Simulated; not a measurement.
# Density of states and valence spectrum of 1T-PtS₂ bilayer

1T-PtS₂ bilayer; a = 3.543 Å in the plane. Computed with PBEsol (a plane-wave cutoff of 420 eV and 12 × 12 × 1 k-points). Each shell's density of states is weighted with its atomic cross section and its angular factor (linearly polarised light, analyser at 10°) and broadened (Gaussian of 0.3 eV, Lorentzian of 0.2 eV growing by 0.08 eV per eV of depth). Atoms further below the surface count less.

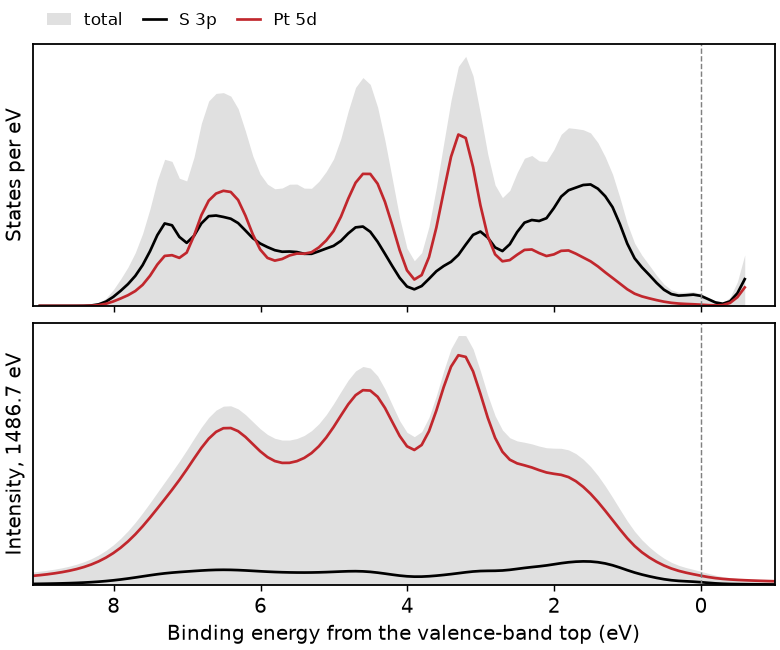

Of the filled states in the plot 46 % are Pt 5d, but they give 86 % of the intensity that these states yield at 1486.7 eV, since their cross section per electron is the larger one. In the plot the spectrum peaks at 3.3 eV (Pt 5d, 92 %), 4.6 eV (Pt 5d, 89 %) and 6.4 eV (Pt 5d, 88 %). Deeper filled states (mostly S 3s, near 14.2 eV) aren't shown.

The levels are Kohn–Sham ones, so measured peaks can lie elsewhere, and satellites and background are missing. The run has no spin–orbit coupling, which matters for Pt.

Run time: 9.4 s on 4 threads of Arm Neoverse V1, shared host (SCF, states at listed k-points and DOS, PBEsol, PtS2, 6 atoms, k-mesh 12×12×1, cutoff 420 eV).
